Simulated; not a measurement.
# Te3As2 (Kalgoorlieite): the gap up the ladder of methods

Wanted: a ladder of band gaps for Te3As2 (Kalgoorlieite), cheapest first.

Main program and level: unnamed code; density functionals, hybrids and G0W0, plane waves, PAW.

**The experiments to reproduce.**

- Gap 0.46 eV: band gap, earlier experiment; bulk crystal (quoted in “Nonlinear optical properties of arsenic telluride and its use in ultrafast fiber lasers”, 2020, pmc:7498598).

Report form: the programs' logs are mostly left out.

In doubt: masses and optical values from hybrid runs of this build are listed as unsure (step 6), which bears on the screening that GW takes from such a start.

**1. Set-up**

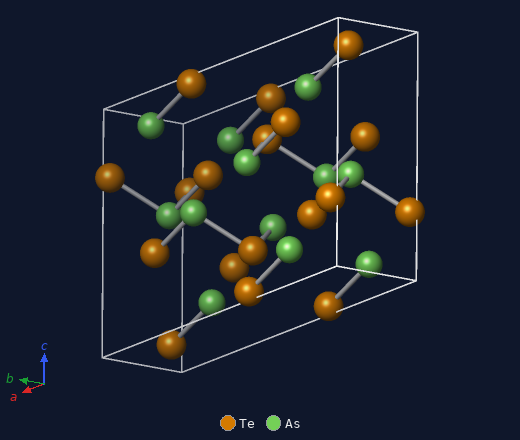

The starting structure, seen from a free direction (tellurium orange, arsenic green). This picture shows the conventional cell, with its axes. Some periodic images of atoms are drawn too.

The cell and positions come from the Crystallography Open Database and are kept as given unless a step says otherwise. Spin-orbit coupling is left out unless a step names it. The default PAW set here is soft_2. Its files were made with PBE.

**2. LDA on the 6×6×2 mesh**

The cheap functional maps the bands first; the places of the edges decide which points the dearer methods must see.

This step: DFT, LDA, plane waves, PAW.

The input, input.yaml:

```yaml
crystal:
  lattice:
    - [7.17865, -2.00995, 0.0]
    - [7.17865, 2.00995, 0.0]
    - [-0.8811692412, 0.0, 9.859702925]
  atoms:
    - { symbol: Te, position: [0.0289, 0.0289, 0.2868] }
    - { symbol: Te, position: [0.9711, 0.9711, 0.7132] }
    - { symbol: Te, position: [0.7777, 0.7777, 0.339] }
    - { symbol: Te, position: [0.2223, 0.2223, 0.661] }
    - { symbol: Te, position: [0.3744, 0.3744, 0.0355] }
    - { symbol: Te, position: [0.6256, 0.6256, 0.9645] }
    - { symbol: As, position: [0.2026, 0.2026, 0.1408] }
    - { symbol: As, position: [0.7974, 0.7974, 0.8592] }
    - { symbol: As, position: [0.6133, 0.6133, 0.4406] }
    - { symbol: As, position: [0.3867, 0.3867, 0.5594] }
kpoints:
  mp_grid: { grid: [6, 6, 2] }
  band_path:
    path:
      - [[0.0, 0.0, 0.0], [-0.26975513, 0.26975513, 0.0]]
      - [[-0.73024487, -0.26975513, 0.0], [-0.5, -0.5, 0.0], [0.0, 0.0, 0.0], [-0.5, -0.5, 0.5], [-0.73279539, -0.26720461, 0.5]]
      - [[-0.26720461, 0.26720461, 0.5], [0.0, 0.0, 0.5], [0.0, 0.0, 0.0]]
      - [[-0.5, 0.0, 0.5], [0.0, 0.0, 0.0], [-0.5, 0.0, 0.0]]
    npoints: 10
hamiltonian:
  xc: lda
scf:
  occupations: { method: fermi_dirac, width: 0.02 }
  n_extra_bands: 7
output:
  eigenvalues: true
  write_density: true
  write_potential: true
  elf: true
  volumetric_format: npy
```

Run with:

```bash
$ dft run input.yaml --threads 3 --pin off --max-ram 92160MiB --backend cuda --events-out ev --progress --plain --runs-dir out --devices 1 --max-vram 13GiB
```

It took 21 s on 1 × NVIDIA H100 80GB HBM3 (shared by 6 runs) with 3 threads of AMD EPYC 7R13 (Zen 3), shared host; peak memory 1.2 GiB.

Numbers from this step:

```yaml
filled_bands: 78
gap: 0.3758 eV
valence_top_at: k = (-0.592, -0.408, 0.000)
conduction_bottom_at: M_2
least_direct_gap: 0.4246 eV
```

The gap is indirect, with the least direct gap 0.05 eV higher.

**3. LDA+SOC on the 6×6×2 mesh**

The many-body steps leave out spin-orbit coupling, so its effect is taken from a two-component run, with twice the bands.

This step: DFT, LDA with spin-orbit coupling, plane waves, PAW.

input.yaml, the sections that differ from step 2:

```yaml
kpoints:
  mp_grid: { grid: [6, 6, 2] }
  band_path:
    path:
      - [0.0, 0.0, 0.0]
      - [-0.26975513, 0.26975513, 0.0]
      - [-0.73024487, -0.26975513, 0.0]
      - [-0.5, -0.5, 0.0]
      - [-0.5, -0.5, 0.5]
      - [-0.73279539, -0.26720461, 0.5]
      - [-0.26720461, 0.26720461, 0.5]
      - [0.0, 0.0, 0.5]
      - [-0.592097948, -0.407902052, 0.0]
      - [0.0, 0.0, 0.3]
    npoints: 1
scf:
  occupations: { method: fermi_dirac, width: 0.02 }
  n_extra_bands: 14
magnetization:
  noncollinear: true
  spin_orbit: true
# crystal, hamiltonian, output: as in step 2
```

Wall time 18 s (1 × NVIDIA H100 80GB HBM3 (shared by 6 runs) with 3 threads); peak memory 2.1 GiB.

Numbers from this step:

```yaml
gap: 0.1849 eV
valence_top_at: k = (0.000, 0.000, 0.300)
conduction_bottom_at: M_2
least_direct_gap: 0.2623 eV
```

The gap stands −0.19 eV against LDA, and the valence top moves to (0.000, 0.000, 0.300).

**4. HSE06 on the 4×4×2 mesh**

HSE06 mixes in a quarter of exact exchange at short range. Exchange couples all pairs of k points, which makes a full band path dear, so levels are read on the mesh and at chosen points.

This step: DFT, HSE06, plane waves, PAW.

input.yaml, as its differences from that of step 3:

```diff
@@ -17,3 +17,3 @@
 kpoints:
-  mp_grid: { grid: [6, 6, 2] }
+  mp_grid: { grid: [4, 4, 2] }
   band_path:
@@ -32,14 +32,7 @@
 hamiltonian:
-  xc: lda
+  xc: hse06
 scf:
-  occupations: { method: fermi_dirac, width: 0.02 }
-  n_extra_bands: 14
-magnetization:
-  noncollinear: true
-  spin_orbit: true
+  occupations: { method: fixed }
+  n_extra_bands: 7
 output:
   eigenvalues: true
-  write_density: true
-  write_potential: true
-  elf: true
-  volumetric_format: npy
```

Run time: 96 s. Hardware: 1 × NVIDIA H100 80GB HBM3 (shared by 6 runs) with 3 threads; peak memory 2 GiB.

This step gave:

```yaml
gap: 0.7268 eV
valence_top_at: k = (0.000, 0.000, 0.300)
conduction_bottom_at: M_2
least_direct_gap: 0.8214 eV
```

The gap stands +0.35 eV against LDA, and the valence top moves to (0.000, 0.000, 0.300).

**5. G0W0@LDA, 4×4×2 mesh, 1070 empty bands, screening to 140 eV**

Now the one-shot GW correction: screening in the RPA, then the self-energy of the levels asked for.

This step: G0W0 on LDA, plane waves, PAW.

input.yaml, as its differences from that of step 4:

```diff
@@ -18,21 +18,11 @@
   mp_grid: { grid: [4, 4, 2] }
-  band_path:
-    path:
-      - [0.0, 0.0, 0.0]
-      - [-0.26975513, 0.26975513, 0.0]
-      - [-0.73024487, -0.26975513, 0.0]
-      - [-0.5, -0.5, 0.0]
-      - [-0.5, -0.5, 0.5]
-      - [-0.73279539, -0.26720461, 0.5]
-      - [-0.26720461, 0.26720461, 0.5]
-      - [0.0, 0.0, 0.5]
-      - [-0.592097948, -0.407902052, 0.0]
-      - [0.0, 0.0, 0.3]
-    npoints: 1
 hamiltonian:
-  xc: hse06
+  xc: lda
 scf:
   occupations: { method: fixed }
-  n_extra_bands: 7
-output:
-  eigenvalues: true
+gw:
+  n_empty_bands: 1070
+  ecut_chi: 140.0
+  qp_bands: [v3, c3]
+  qp_kpoints: band_edges
+  screening: { model: contour_deformation }
```

Wall time 5 min (1 × NVIDIA H100 80GB HBM3 (shared by 6 runs) with 3 threads); peak memory 5.5 GiB.

Numbers from this step:

```yaml
bands_summed: 1148
rpa_eps_infinity_on_this_mesh_eigenvalues: 28.47, 63.86, 75.35
plane_waves_in_the_screening_matrix: 1059
g0w0_gap_on_the_mesh: 0.6687 eV
k_of_the_valence_top: 0.25, 0.25, -0.5
k_of_the_conduction_bottom: -0.5, -0.5, -0.5
starting_gap_on_the_mesh: 0.4820 eV
least_direct_g0w0_gap_on_the_computed_points: 0.7359 eV
```

The gap on the mesh goes from 0.48 eV to 0.67 eV, a correction of +0.19 eV. Between the two edge states, bare exchange in place of the xc potential would open the gap by 3.43 eV, and correlation takes back 3.24 eV. The start differs from the 0.38 eV found before because this mesh misses an edge.

**6. G0W0@HSE06, 4×4×2 mesh, 1070 empty bands, screening to 140 eV**

The same correction from a different start measures what one shot leaves open.

This step: G0W0 on HSE06, plane waves, PAW.

input.yaml, as its differences from that of step 5:

```diff
@@ -19,3 +19,3 @@
 hamiltonian:
-  xc: lda
+  xc: hse06
 scf:
```

Wall time 7.3 min (1 × NVIDIA H100 80GB HBM3 (shared by 6 runs) with 3 threads); peak memory 6 GiB; 11 min of CPU time.

Numbers from this step:

```yaml
bands_summed: 1148
rpa_eps_infinity_on_this_mesh_eigenvalues: 17.53, 33.36, 35.02
plane_waves_in_the_screening_matrix: 1059
g0w0_gap_on_the_mesh: 0.7941 eV
k_of_the_valence_top: 0.25, 0.25, -0.5
k_of_the_conduction_bottom: -0.5, -0.5, -0.5
starting_gap_on_the_mesh: 0.8027 eV
least_direct_g0w0_gap_on_the_computed_points: 0.8686 eV
```

Against the run with 4×4×2 mesh, 1070 empty bands, screening to 140 eV on LDA, the gap moves by +0.13 eV, while the start moved by +0.32 eV.

**7. All levels together**

Times are wall times on 1 × NVIDIA H100 80GB HBM3 (shared by 6 runs) with 3 threads of AMD EPYC 7R13 (Zen 3), shared host, good to a factor of about two. G0W0 rows are gaps on the mesh, lowered by the amount that the mesh misses the start's edges, a rough step that assumes the same correction there, and left as they are where G0W0 moved an edge. Each GW time includes its own self-consistent start, and the row with a band path holds that path's cost.

```csv
level,mesh,"empty bands, cutoff",gap (eV),least direct gap (eV),time
LDA,6×6×2,-,0.38,0.42,21 s
LDA+SOC,6×6×2,-,0.18,0.26,18 s
HSE06,4×4×2,-,0.73,0.82,96 s
G0W0@LDA,4×4×2,"1070, 140 eV",0.56,-,5 min
G0W0@HSE06,4×4×2,"1070, 140 eV",0.72,-,7.3 min
```

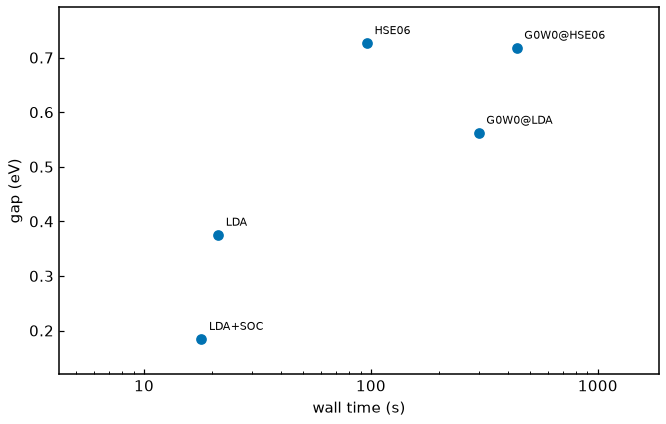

Gap against wall time for each level.

**8. What came out**

```
LDA              : 0.38 eV
LDA+SOC          : 0.18 eV
HSE06            : 0.73 eV
G0W0@LDA         : 0.56 eV (1148 bands)
G0W0@HSE06       : 0.72 eV (1148 bands)
how G0W0 is read : gap on the mesh, lowered by the amount that the mesh misses the start's edges, a rough step that assumes the same correction there
known limits     : not at the basis limit; mesh may overstate the screening; no spin-orbit coupling; coarse k mesh
```

The lowest rung within 0.25 eV of G0W0@LDA is LDA (0.38 eV). Of the functionals, HSE06 lies nearest G0W0@LDA (+0.16 eV), at 0.32 times its time; LDA is about as near. The G0W0 values span 0.16 eV over their starting points, which themselves span 0.35 eV. Spin-orbit coupling changes the LDA gap by −0.19 eV; only rows marked SOC hold it. Against experiment, by G0W0@LDA: the gap of 0.56 eV lies +0.10 eV from the measured 0.46 eV (kind not stated, quoted 2020). The calculation has static nuclei and no excitons; a measured gap holds zero-point and thermal motion, which mostly lowers it. With atoms this heavy the missing spin-orbit coupling can matter too. Bands and cutoff are finite, so the gap is not at the basis limit. The miss can reach some tenths of an eV and take either sign; the mesh is an error of its own. The 4×4×2 mesh is coarse for this cell (its supercell is 20 Å along the shortest edge). The RPA ε∞ on it, from the LDA start, is 28.47, 63.86 and 75.35; such meshes misread the long-range screening, most where the gap is narrow. The RPA ε∞ on this mesh reaches over 25; with a narrow direct gap a coarse mesh can overstate it, and the correction is then too small.

[Paths, hosts, dates, memory and timing lines, banners, echoed tables and standing remarks are left out of the program output.]

[Logs are printed without paths, hosts, clocks, repeated set-up lines and the standing remarks that a program may print on its own settings, such as how far it seeks lower states.]

[Runs of the session that timed out or met a known fault of the program may be left out.]

[Cells called generated may have been cut or substituted from an entry of the Crystallography Open Database or the Materials Project.]

[Hosts, paths, dates, database ids (printed as entryN), source tags and the programs' standing remarks are cut or masked in the printed files.]
